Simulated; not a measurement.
**Preparing CaZnSi2O6 (C2/c) as a host crystal**

Aim: the runs on the perfect crystal CaZnSi2O6 (C2/c) that a defect calculation needs first.

Main program and level: unnamed code; plane-wave PAW DFT, PBEsol; relaxation of the host's cell and atoms; PAW set soft_1, in the first sound run; inputs show where later runs differ.

**1. The structure**

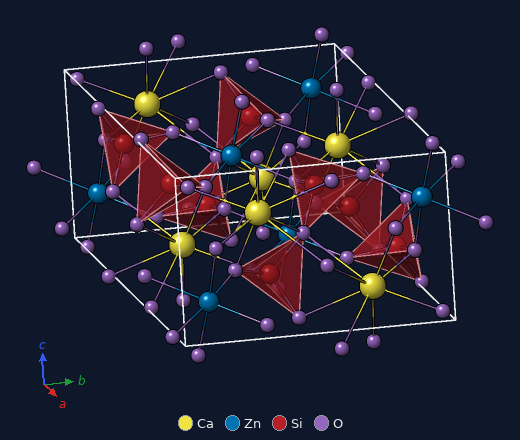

The cell as given, slightly off an axis (calcium yellow, zinc blue, silicon red, oxygen purple). This picture shows the conventional cell, with its axes. Some periodic images of atoms are drawn too.

**2. Host cell relaxation**

Cell and atoms are relaxed together, until forces and stress fall under their thresholds.

cell/input.yaml

```yaml
crystal:
  lattice:
    - [4.982128, -4.549139, 0.0]
    - [4.982128, 4.549139, 0.0]
    - [-1.496347, 0.0, 5.110161]
  atoms:
    - { symbol: Ca, position: [0.297282, 0.702718, 0.75] }
    - { symbol: Ca, position: [0.702718, 0.297282, 0.25] }
    - { symbol: Zn, position: [0.903997, 0.096003, 0.75] }
    - { symbol: Zn, position: [0.096003, 0.903997, 0.25] }
    - { symbol: Si, position: [0.194096, 0.378358, 0.230662] }
    - { symbol: Si, position: [0.621642, 0.805904, 0.269338] }
    - { symbol: Si, position: [0.805904, 0.621642, 0.769338] }
    - { symbol: Si, position: [0.378358, 0.194096, 0.730662] }
    - { symbol: O, position: [0.331371, 0.366345, 0.997143] }
    - { symbol: O, position: [0.633655, 0.668629, 0.502857] }
    - { symbol: O, position: [0.668629, 0.633655, 0.002857] }
    - { symbol: O, position: [0.366345, 0.331371, 0.497143] }
    - { symbol: O, position: [0.114298, 0.608218, 0.323373] }
    - { symbol: O, position: [0.391782, 0.885702, 0.176627] }
    - { symbol: O, position: [0.885702, 0.391782, 0.676627] }
    - { symbol: O, position: [0.608218, 0.114298, 0.823373] }
    - { symbol: O, position: [0.205875, 0.026886, 0.643868] }
    - { symbol: O, position: [0.973114, 0.794125, 0.856132] }
    - { symbol: O, position: [0.794125, 0.973114, 0.356132] }
    - { symbol: O, position: [0.026886, 0.205875, 0.143868] }
basis:
  ecutwfc: 420
  xc_grid: 2
hamiltonian:
  xc: pbesol
  pseudopotentials: { kind: paw, paw: { folder: soft_1 }, xc_functional: pbe }
kpoints:
  mp_grid: { grid: [4, 4, 6] }
scf:
  occupations: { method: fixed }
  max_iter: 100
relax:
  f_tol: 0.005
  max_steps: 60
  cell: {}
output:
  forces: true
  stress: true
checkpoint:
  write: "../cell.run"
  compress: false
  write_wavefunctions: false
  write_every: 100000
```

Run with:

```console
> dft run input.yaml --threads 4 --pin off --max-ram 15073MiB --backend cpu --events-out ev --progress --plain --runs-dir out
```

Numbers of over 12 decimals in the logs are rounded to 6 here.

What it wrote:

```text
[... repeated set-up lines and file paths are left out, and long positions are rounded to six places ...]
Engine: dft, aarch64-unknown-linux-gnu
Pseudopotentials: kind: paw
Pseudopotential: Ca, paw, valence charge 10, recommended cutoff 420 eV (normal), soft_1/Ca.paw
Pseudopotential: Zn, paw, valence charge 12, recommended cutoff 420 eV (normal), soft_1/Zn.paw
Pseudopotential: Si, paw, valence charge 4, recommended cutoff 420 eV (normal), soft_1/Si.paw
Pseudopotential: O, paw, valence charge 6, recommended cutoff 420 eV (normal), soft_1/O.paw
Functional definition: PBEsol
  exchange = pbesol_x
  correlation = pbesol_c
Crystal: 20 atoms, lattice volume = 231.637 Å³
Basis set: ecut = 420 eV, 4541 PW (Γ), exchange–correlation on 96×96×72 points (8 copies of the dense FFT grid, shifted against one another)
Bands: 86, of which v1, the nominal top of the filled ones, is band 66 counted from 1 (65 counted from 0)
Symmetry: 4 space group operations
Space group: C2/c (ITA 15), of the structure as read, at distance tolerance 6.1e-5 Å
k-points: 34 of 96
Non-local potential: Ca, projectors of the file, l = 0: 3, l = 1: 2, l = 2: 2
Non-local potential: Zn, projectors of the file, l = 0: 2, l = 1: 2, l = 2: 3, l = 3: 1
Non-local potential: Si, projectors of the file, l = 0: 2, l = 1: 2, l = 2: 1
Non-local potential: O, projectors of the file, l = 0: 2, l = 1: 2, l = 2: 1
PAW form: soft (Blöchl's): semilocal exchange-correlation on the pseudo side does not see the compensation charge
PAW frozen core: Ca, regenerated for the run's functional, and the local potential with it (the file was generated under x = pbe(κ = 0.804, μ = 0.219515), c = pbe(β = 0.066725))
PAW frozen core: Zn, regenerated for the run's functional, and the local potential with it (the file was generated under x = pbe(κ = 0.804, μ = 0.219515), c = pbe(β = 0.066725))
PAW frozen core: Si, regenerated for the run's functional, and the local potential with it (the file was generated under x = pbe(κ = 0.804, μ = 0.219515), c = pbe(β = 0.066725))
PAW frozen core: O, regenerated for the run's functional, and the local potential with it (the file was generated under x = pbe(κ = 0.804, μ = 0.219515), c = pbe(β = 0.066725))
PAW one-centre angular grid: Ca, 110 points (default); XC on 64 Gauss nodes
PAW one-centre angular grid: Zn, 590 points (default); XC on 64 Gauss nodes
PAW one-centre angular grid: Si, 110 points (default); XC on 64 Gauss nodes
PAW one-centre angular grid: O, 110 points (default); XC on 64 Gauss nodes
Initial density: superposition of atomic densities (chi_scale 0.1, normalization cell, long waves kept (reshape's long-wave potential 0.12 eV rms))
Initial wavefunctions: pseudopotential atomic-orbital guess
Functional: x = pbesol(κ = 0.804, μ = 0.123457), c = pbesol(β = 0.046)
SCF iter   1: F=—  HF=-19397.275457 eV  |F-HF|=—  |Δ(HF+E_count)|=         —  Δρ=9.91e-2  dr2=2.57e1  ethr=3.10e-3  ⟨swp⟩=7.9  Hψ=11653  notcnv=0  defer=532
preconditioner: auto → Resta (q_TF=auto, 2.484 Å⁻¹)  ε∞=4.2  [insulator: Δε(μ)=4.106 eV  Ē_g=15.461 eV  n_scr=62 (ndim 8)  ℏωp=27.6 eV  f_vac=0.000  ε∞_Penn≈4.2]
SCF iter   2: F=—  HF=-19390.082144 eV  |F-HF|=—  |Δ(HF+E_count)|=    7.19e0  Δρ=3.85e-2  dr2=4.87e0  ethr=3.10e-3  ⟨swp⟩=4.9  Hψ=6506  notcnv=0  defer=512
SCF iter   3: F=—  HF=-19388.656481 eV  |F-HF|=—  |Δ(HF+E_count)|=    1.43e0  Δρ=1.90e-2  dr2=8.28e-1  ethr=3.10e-3  ⟨swp⟩=4.5  Hψ=6134  notcnv=0  defer=332
automatic band count: iteration 3 solves 80 bands in place of 86: the levels show a gap, and the empty bands left out lie too high to hold charge; the band table lists the bands solved (type scf.n_extra_bands for more)
SCF iter   4: F=—  HF=-19388.428862 eV  |F-HF|=—  |Δ(HF+E_count)|=   2.28e-1  Δρ=8.56e-3  dr2=1.18e-1  ethr=6.27e-4  ⟨swp⟩=4.0  Hψ=4882  notcnv=0  defer=394
SCF iter   5: F=—  HF=-19388.427653 eV  |F-HF|=—  |Δ(HF+E_count)|=   1.21e-3  Δρ=2.90e-3  dr2=1.48e-2  ethr=8.91e-5  ⟨swp⟩=3.3  Hψ=4597  notcnv=0  defer=408
SCF iter   6: F=—  HF=-19388.426940 eV  |F-HF|=—  |Δ(HF+E_count)|=   7.13e-4  Δρ=1.05e-3  dr2=2.24e-3  ethr=1.12e-5  ⟨swp⟩=3.7  Hψ=4546  notcnv=0  defer=408
SCF iter   7: F=—  HF=-19388.427191 eV  |F-HF|=—  |Δ(HF+E_count)|=   2.50e-4  Δρ=4.32e-4  dr2=3.42e-4  ethr=1.70e-6  ⟨swp⟩=2.3  Hψ=4257  notcnv=0  defer=408
SCF iter   8: F=—  HF=-19388.427438 eV  |F-HF|=—  |Δ(HF+E_count)|=   2.48e-4  Δρ=2.63e-4  dr2=1.19e-4  ethr=2.59e-7  ⟨swp⟩=2.0  Hψ=4667  notcnv=0  defer=408
SCF iter   9: F=—  HF=-19388.427430 eV  |F-HF|=—  |Δ(HF+E_count)|=   8.45e-6  Δρ=4.58e-5  dr2=3.61e-6  ethr=9.01e-8  ⟨swp⟩=2.0  Hψ=4502  notcnv=0  defer=406
SCF iter  10: F=—  HF=-19388.427337 eV  |F-HF|=—  |Δ(HF+E_count)|=   9.25e-5  Δρ=2.81e-5  dr2=1.16e-6  ethr=2.73e-9  ⟨swp⟩=2.0  Hψ=4583  notcnv=0  defer=383
SCF iter  11: F=—  HF=-19388.427337 eV  |F-HF|=—  |Δ(HF+E_count)|=   2.93e-7  Δρ=1.88e-5  dr2=5.70e-7  ethr=8.79e-10  ⟨swp⟩=2.0  Hψ=4367  notcnv=0  defer=383
SCF iter  12: F=-19388.427337 eV  HF=-19388.427337 eV  |F-HF|=2.86e-8  |Δ(HF+E_count)|=   6.14e-8  Δρ=6.57e-6  dr2=4.71e-8  ethr=7.58e-11  ⟨swp⟩=3.0  Hψ=11488  notcnv=0
SCF 1 converged in 12 iterations: F = -19388.427337 eV  dr2 = 4.71e-8
  greatest PAW one-centre occupation: 0.995 electrons in one spin orbital (limit 2), on the Ca atom at site 1 (counted from 0), in its partial waves of l = 0
relax step   1: F+E_penalty+E_count = -19388.42733732 eV  Δ(F+E_penalty+E_count) = +0.000e0 eV  max|allowed force component| = 1.038e-1 eV/Å  Δτ_max = 0.0000 Å  P = -4.926 GPa  Ω = 231.637 Å³  (12 SCF iters, dr2 threshold 1.00e-7 eV, accepted)
[... the SCF cycles and remarks between the steps are left out from here to the last step ...]
relax step   2: F+E_penalty+E_count = -19388.57312164 eV  Δ(F+E_penalty+E_count) = -1.458e-1 eV  max|allowed force component| = 1.023e-1 eV/Å  Δτ_max = 0.0281 Å  P = -1.575 GPa  Ω = 224.822 Å³  energy of the carried Pulay correction = +1.825e-2 eV  (7 SCF iters, dr2 threshold 2.00e-6 eV, accepted)
relax step   3: F+E_penalty+E_count = -19388.59585119 eV  Δ(F+E_penalty+E_count) = -2.273e-2 eV  max|allowed force component| = 5.104e-2 eV/Å  Δτ_max = 0.0137 Å  P = +0.039 GPa  Ω = 222.186 Å³  energy of the carried Pulay correction = +2.546e-2 eV  (6 SCF iters, dr2 threshold 2.00e-6 eV, accepted)
relax step   4: F+E_penalty+E_count = -19388.59669918 eV  Δ(F+E_penalty+E_count) = -8.480e-4 eV  max|allowed force component| = 3.912e-2 eV/Å  Δτ_max = 0.0032 Å  P = +0.063 GPa  Ω = 222.172 Å³  energy of the carried Pulay correction = +2.549e-2 eV  (5 SCF iters, dr2 threshold 1.63e-7 eV, accepted)
relax step   5: F+E_penalty+E_count = -19388.59711872 eV  Δ(F+E_penalty+E_count) = -4.195e-4 eV  max|allowed force component| = 1.835e-2 eV/Å  Δτ_max = 0.0031 Å  P = +0.033 GPa  Ω = 222.139 Å³  energy of the carried Pulay correction = +2.558e-2 eV  (5 SCF iters, dr2 threshold 9.57e-8 eV, accepted)
relax step   6: F+E_penalty+E_count = -19388.59733604 eV  Δ(F+E_penalty+E_count) = -2.173e-4 eV  max|allowed force component| = 7.776e-3 eV/Å  Δτ_max = 0.0013 Å  P = +0.012 GPa  Ω = 222.094 Å³  energy of the carried Pulay correction = +2.571e-2 eV  (6 SCF iters, dr2 threshold 2.10e-8 eV, accepted)
relax step   7: F+E_penalty+E_count = -19388.59748746 eV  Δ(F+E_penalty+E_count) = -1.514e-4 eV  max|allowed force component| = 6.275e-3 eV/Å  Δτ_max = 0.0037 Å  P = +0.011 GPa  Ω = 222.060 Å³  energy of the carried Pulay correction = +2.580e-2 eV  (7 SCF iters, dr2 threshold 3.78e-9 eV, accepted)
relax step   8: F+E_penalty+E_count = -19388.59759275 eV  Δ(F+E_penalty+E_count) = -1.053e-4 eV  max|allowed force component| = 2.408e-3 eV/Å  Δτ_max = 0.0023 Å  P = +0.000 GPa  Ω = 222.029 Å³  energy of the carried Pulay correction = +2.589e-2 eV  (7 SCF iters, dr2 threshold 2.46e-9 eV, accepted)
relax step   9: F+E_penalty+E_count = -19388.57709888 eV  Δ(F+E_penalty+E_count) = +2.049e-2 eV  max|allowed force component| = 2.395e-3 eV/Å  Δτ_max = 0.0000 Å  P = -0.160 GPa  Ω = 222.029 Å³  stress off target by 1.73e-1 GPa  SCF on the basis re-selected at this cell (its energy is not comparable with the rows above)  (8 SCF iters)
relax step  10: F+E_penalty+E_count = -19388.57819477 eV  Δ(F+E_penalty+E_count) = -1.096e-3 eV  max|allowed force component| = 6.176e-3 eV/Å  Δτ_max = 0.0037 Å  P = -0.014 GPa  Ω = 221.687 Å³  energy of the carried Pulay correction = +9.461e-4 eV  (6 SCF iters, dr2 threshold 7.52e-8 eV, accepted)
relax step  11: F+E_penalty+E_count = -19388.57823158 eV  Δ(F+E_penalty+E_count) = -3.681e-5 eV  max|allowed force component| = 4.340e-3 eV/Å  Δτ_max = 0.0008 Å  P = +0.021 GPa  Ω = 221.681 Å³  energy of the carried Pulay correction = +9.642e-4 eV  (6 SCF iters, dr2 threshold 6.84e-9 eV, accepted)
iter 1 solved again at ethr=1.70e-7 eV; its pass at ethr=3.10e-3 eV (dr2=2.24e-4 eV) is discarded
SCF iter   1: F=—  HF=-19388.577388 eV  |F-HF|=—  |Δ(HF+E_count)|=         —  Δρ=1.18e-5  dr2=5.19e-8  ethr=1.70e-7  ⟨swp⟩=4.0  Hψ=19980  notcnv=0  defer=612
eigensolver tolerance schedule: the retry pair's looser diagonalisation over-reported the residual by 4318.29 of it (diagonalisation noise at 0.31 of the residual, at the tolerance the schedule requests for it); [...]
SCF iter   2: F=—  HF=-19388.577341 eV  |F-HF|=—  |Δ(HF+E_count)|=   4.64e-5  Δρ=6.74e-6  dr2=2.97e-8  ethr=3.93e-11  ⟨swp⟩=3.1  Hψ=6151  notcnv=0  defer=608
SCF iter   3: F=—  HF=-19388.577341 eV  |F-HF|=—  |Δ(HF+E_count)|=   1.12e-8  Δρ=2.28e-6  dr2=1.96e-9  ethr=2.25e-11  ⟨swp⟩=2.1  Hψ=3925  notcnv=0  defer=608
SCF iter   4: F=—  HF=-19388.577341 eV  |F-HF|=—  |Δ(HF+E_count)|=   1.24e-9  Δρ=4.40e-7  dr2=2.52e-10  ethr=1.48e-12  ⟨swp⟩=2.0  Hψ=4091  notcnv=0  defer=608
SCF iter   5: F=-19388.577341 eV  HF=-19388.577341 eV  |F-HF|=3.64e-11  |Δ(HF+E_count)|=  5.09e-11  Δρ=1.75e-7  dr2=2.60e-11  ethr=1.00e-12  ⟨swp⟩=4.1  Hψ=9067  notcnv=0
SCF 12 converged in 5 iterations: F = -19388.577341 eV  dr2 = 2.60e-11
relax step  12: F+E_penalty+E_count = -19388.57734126 eV  Δ(F+E_penalty+E_count) = +8.903e-4 eV  max|allowed force component| = 4.329e-3 eV/Å  Δτ_max = 0.0000 Å  P = +0.017 GPa  Ω = 221.681 Å³  stress off target by 3.19e-2 GPa  SCF on the basis re-selected at this cell (its energy is not comparable with the rows above)  (5 SCF iters)
basis re-selected at this cell: Δ(F+E_penalty+E_count) = +8.903e-4 eV, ΔP = -0.004 GPa vs the last step (what re-selecting the basis moved, of the pressure what is left beyond the Pulay correction that the steps carried, after the strain that the cell walked [...]
SCF converged after 5 iterations
Free energy (F): -19388.577341 eV
Harris-Foulkes:  -19388.577341 eV  (|F-HF|=3.64e-11)
Internal energy: -19388.577341 eV  (E = F + TS)
E sigma→0 (E₀):  -19388.577341 eV
Fermi energy:    6.607421 eV
--- Per-component energies (eV) ---
  E_band       = -234.056306
  E_kinetic    = 3028.059766
  E_local      = -9894.379597  (includes V_loc(G=0)·N_el)
  E_nonlocal   = 2560.032945
  E_hartree    = 3657.076053
  E_xc         = -1490.023433
  E_vxc        = -1711.155193  (∫ρ·V_xc dr)
  E_paw        = -9296.589731  (= ΣΔE_a)
  E_vpaw       = -1530.775139  (= ΣTr[D̂ρ^β])
  E_aug_tail   = 0.008975  (compensation charges beyond the density's cutoff)
  E_ewald      = -7955.144317
  E_core_change = 2.381998  (= ΣΔE_core)
  E_smearing   = -0.000000  (= −TS)
  E_closure    = -0.000000  (closes the sum)
  Σ components = -19388.577341   (vs F -19388.577341, Δ=0.00e0)
--- Forces (eV/Å), atoms counted from 1 ---
  atom   1  Ca     0.00000000    -0.00432850    -0.00000000
  atom   2  Ca     0.00000000     0.00432850     0.00000000
  atom   3  Zn     0.00000000     0.00079524     0.00000000
  atom   4  Zn     0.00000000    -0.00079524    -0.00000000
  atom   5  Si    -0.00017342     0.00031293     0.00066072
  atom   6  Si     0.00017342     0.00031293    -0.00066072
  atom   7  Si     0.00017342    -0.00031293    -0.00066072
  atom   8  Si    -0.00017342    -0.00031293     0.00066072
  atom   9  O      0.00199919     0.00044439    -0.00047072
  atom  10  O     -0.00199919     0.00044439     0.00047072
  atom  11  O     -0.00199919    -0.00044439     0.00047072
  atom  12  O      0.00199919    -0.00044439    -0.00047072
  atom  13  O      0.00047644     0.00222103    -0.00045659
  atom  14  O     -0.00047644     0.00222103     0.00045659
  atom  15  O     -0.00047644    -0.00222103     0.00045659
  atom  16  O      0.00047644    -0.00222103    -0.00045659
  atom  17  O     -0.00176937    -0.00007797    -0.00146100
  atom  18  O      0.00176937    -0.00007797     0.00146100
  atom  19  O      0.00176937     0.00007797     0.00146100
  atom  20  O     -0.00176937     0.00007797    -0.00146100
  max |Σ_I F_I| component: 8.67e-19 eV/Å
--- Stress (GPa, compression-positive) ---
        0.006587       0.000000      -0.005129
        0.000000       0.013846      -0.000000
       -0.005125      -0.000000       0.030818
  P = ⅓ Tr σ = 0.0171 GPa (0.171 kbar)
--- Relaxed structure (10 steps of the walk, 10 accepted, 2 SCFs on fresh bases) ---
  F+E_penalty+E_count = -19388.57734126 eV   max|allowed force component| = 4.329e-3 eV/Å   (the final SCF, on the basis selected at the relaxed cell)
  cell:  # Å, volume = 221.6810 Å³
    - [4.911851, -4.464023, 0.00995649]
    - [4.911851, 4.464023, 0.00995649]
    - [-1.465027, 0, 5.052098]
  atoms:
    - { symbol: Ca, position: [0.298995, 0.701005, 0.75] }
    - { symbol: Ca, position: [0.701005, 0.298995, 0.25] }
    - { symbol: Zn, position: [0.905608, 0.094392, 0.75] }
    - { symbol: Zn, position: [0.094392, 0.905608, 0.25] }
    - { symbol: Si, position: [0.192993, 0.379658, 0.230233] }
    - { symbol: Si, position: [0.620342, 0.807007, 0.269767] }
    - { symbol: Si, position: [0.807007, 0.620342, 0.769767] }
    - { symbol: Si, position: [0.379658, 0.192993, 0.730233] }
    - { symbol: O, position: [0.331884, 0.370358, 0.995375] }
    - { symbol: O, position: [0.629642, 0.668116, 0.504625] }
    - { symbol: O, position: [0.668116, 0.629642, 0.004625] }
    - { symbol: O, position: [0.370358, 0.331884, 0.495375] }
    - { symbol: O, position: [0.109898, 0.611392, 0.325223] }
    - { symbol: O, position: [0.388608, 0.890102, 0.174777] }
    - { symbol: O, position: [0.890102, 0.388608, 0.674777] }
    - { symbol: O, position: [0.611392, 0.109898, 0.825223] }
    - { symbol: O, position: [0.204906, 0.025813, 0.643719] }
    - { symbol: O, position: [0.974187, 0.795094, 0.856281] }
    - { symbol: O, position: [0.795094, 0.974187, 0.356281] }
    - { symbol: O, position: [0.025813, 0.204906, 0.143719] }
```

Wall time 1.7 min (4 threads of Arm Neoverse V2, shared host); peak memory 1 GiB; 6.6 min of CPU time.

Relaxation path:

```tsv
step	energy less that of the first step (eV)	largest force component (eV/Å)	pressure (GPa)	volume (Å³)
1	0.0000	0.1038	-4.93	231.64
2	-0.1458	0.1023	-1.58	224.82
3	-0.1685	0.0510	0.04	222.19
4	-0.1694	0.0391	0.06	222.17
5	-0.1698	0.0183	0.03	222.14
6	-0.1700	0.0078	0.01	222.09
7	-0.1701	0.0063	0.01	222.06
8	-0.1703	0.0024	0.00	222.03
9	-0.1498	0.0024	-0.16	222.03
10	-0.1509	0.0062	-0.01	221.69
11	-0.1509	0.0043	0.02	221.68
12*	-0.1500	0.0043	0.02	221.68
```

Relaxation steps marked * repeat the geometry before them on a plane-wave basis chosen anew for their cell, so energy and pressure can jump there. The log counts 2 steps on a newly chosen plane-wave basis, not all of them marked here; energy and pressure can jump at such steps.

Forces are held to the 4 operations that the run works with; a distortion that breaks them can't arise in this run.

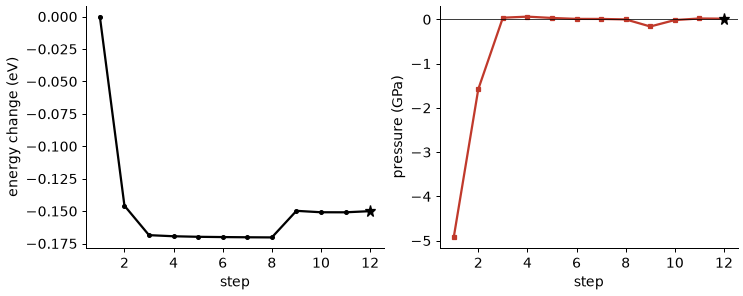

Energy and pressure along the relaxation. Stars mark steps on a basis chosen anew.

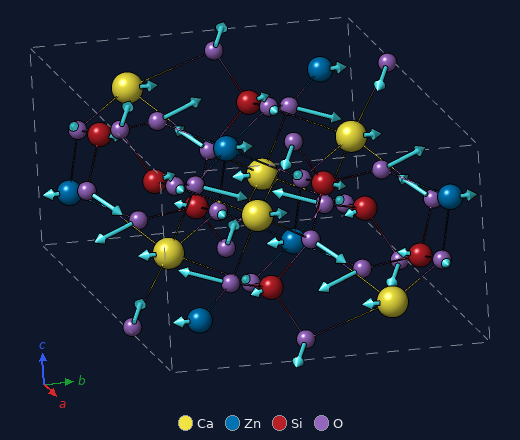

Displacements in the relaxation, exaggerated, measured against the changing cell; the longest in the cell stands for 0.04 Å. Some periodic images of atoms are drawn too.

```tsv
cell as run	before	after	change
a (Å)	6.747	6.637	-1.6 %
b (Å)	6.747	6.637	-1.6 %
c (Å)	5.325	5.260	-1.2 %
α (°)	101.98	101.81	-0.2 %
β (°)	101.98	101.81	-0.2 %
γ (°)	84.80	84.53	-0.3 %
volume (Å³/atom)	11.58	11.08	-4.3 %
```

The atoms that moved most (Å, as changes of fractional coordinates times the final cell):

```tsv
atom	dx	dy	dz	length
O15	0.009	-0.034	-0.009	0.036
O13	-0.009	0.034	0.009	0.036
O14	0.009	0.034	-0.009	0.036
O16	-0.009	-0.034	0.009	0.036
O12	0.025	-0.016	-0.009	0.031
O9	0.025	0.016	-0.009	0.031
O11	-0.025	-0.016	0.009	0.031
O10	-0.025	0.016	0.009	0.031
```

This step gave:

```yaml
pressure: 0.01708 GPa
```

The relaxation ends with a largest force component of 0.0043 eV/Å and a pressure of 0.02 GPa.

(Part 1 of 4 ends here.)

[Logs are printed without paths, hosts, clocks, repeated set-up lines and the standing remarks that a program may print on its own settings, such as how far it seeks lower states.]

[Hosts, paths, dates, database ids (printed as entryN), source tags and the programs' standing remarks are cut or masked in the printed files.]

[Runs of the host that timed out are not shown.]

[For some hosts the program warned that the k-mesh of the response run may be too coarse for force constants and the static dielectric constant; such warnings are not always shown.]
